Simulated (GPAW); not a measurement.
# A resonance of the Se K edge of TaSe2 (R3m) against bond length

The cell was scaled uniformly, with the atoms at fixed fractional places, and the Se K spectrum of atom 2 (3 Ta at 2.61 Å (pyramidal, site symmetry 3m) at V × 1) was computed each time (GPAW, LDA, excited-electron core hole (neutral cell), 9-atom cell with 6.0 Å between holes, 4×4×3 k points, dipole transitions, Gaussian full width 2.33 eV up to 4 eV, rising linearly to 3.5 eV at 25 eV, without spin-orbit coupling). One of the maxima over 12 eV that can be followed through the series is drawn at random; its energy counts from each run's own zero, the lowest empty level, and is refined by a parabola through three grid points.

| volume | nearest distance R (Å) | maximum (eV) |
| --- | --- | --- |
| V × 0.97 | 2.580 | 26.13 |
| V × 1 | 2.607 | 25.50 |
| V × 1.06 | 2.658 | 24.35 |
| V × 1.09 | 2.683 | ? |

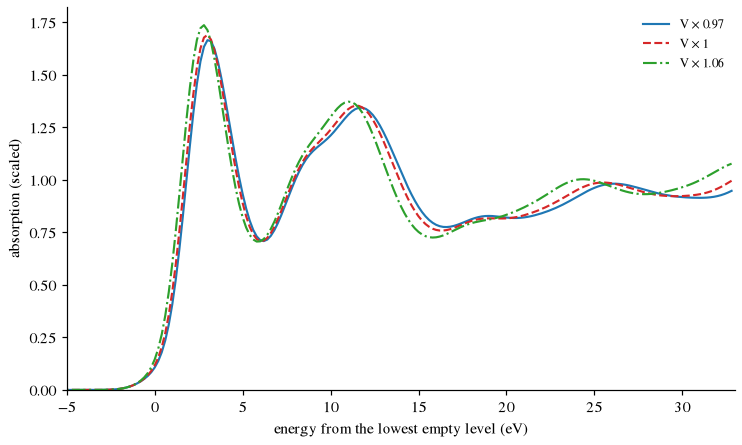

The spectra of the runs whose value is given.

Question: A scattering resonance should follow E = a + b/R². Fit this to the given rows and predict the maximum at V × 1.09.

With x = 1/R²: 0.15023, 0.14714 and 0.14154 Å⁻², mean 0.14630; the mean of E is 25.327 eV. Σ(x − x̄)(E − Ē) = 0.007952 and Σ(x − x̄)² = 3.881e-05, so b = 204.9 eV Å² and a = 25.327 − 204.9 × 0.14630 = -4.65 eV. The line passes the given rows within 0.00 eV. At R = 2.683 Å, x = 0.13892 and E = 23.81 eV. The run gives 23.87 eV: the extrapolation misses by -0.06 eV, against a total move of 2.26 eV over the series. The offset a shouldn't be read as the rule's energy origin: the zero itself moves with volume. Over so small a range of R any smooth trend fits this form. The script folds with a Gaussian, whereas the core hole's own line is a Lorentzian, so the onset is too steep and the first peak too high. The primitive cell holds an odd number of electrons, so a spin-paired run has to come out metallic; that is right for a metal, but some such compounds are magnetic or distorted insulators.

Wall times in the study that this comes from, which may hold more runs than are used here (GPAW, LDA, TaSe2, cutoff 430 eV), all on 2 MPI ranks of Arm Neoverse V1, shared host:

| run | atoms | k-mesh | spectrum's k-mesh | empty bands | core hole | wall time |
| --- | --- | --- | --- | --- | --- | --- |
| SCF | 3 | 8×8×8 | – | – | – | 2.8 min |
| core-level spectrum | 9 | 3×3×3 | 4×4×3 | 143 | XCH | 6.2 min |
| core-level spectrum | 9 | 3×3×3 | 4×4×3 | 140 | XCH | 6.1 min |
| core-level spectrum | 9 | 3×3×3 | 4×4×3 | 151 | XCH | 6.8 min |
| core-level spectrum | 9 | 3×3×3 | 4×4×3 | 154 | XCH | 7.2 min |

[Hosts, paths, dates, database ids (printed as entryN), source tags and the programs' standing remarks are cut or masked in the printed files.]

[Lists of maxima count a maximum above −3 eV only where it reaches 4 % of the highest in the window and stands out from its surroundings by 2 % of it (1.5 % where it reaches 55 %); shoulders and weaker maxima are passed over, and of the rest the first, up to two pre-edge ones and the few strongest are named.]
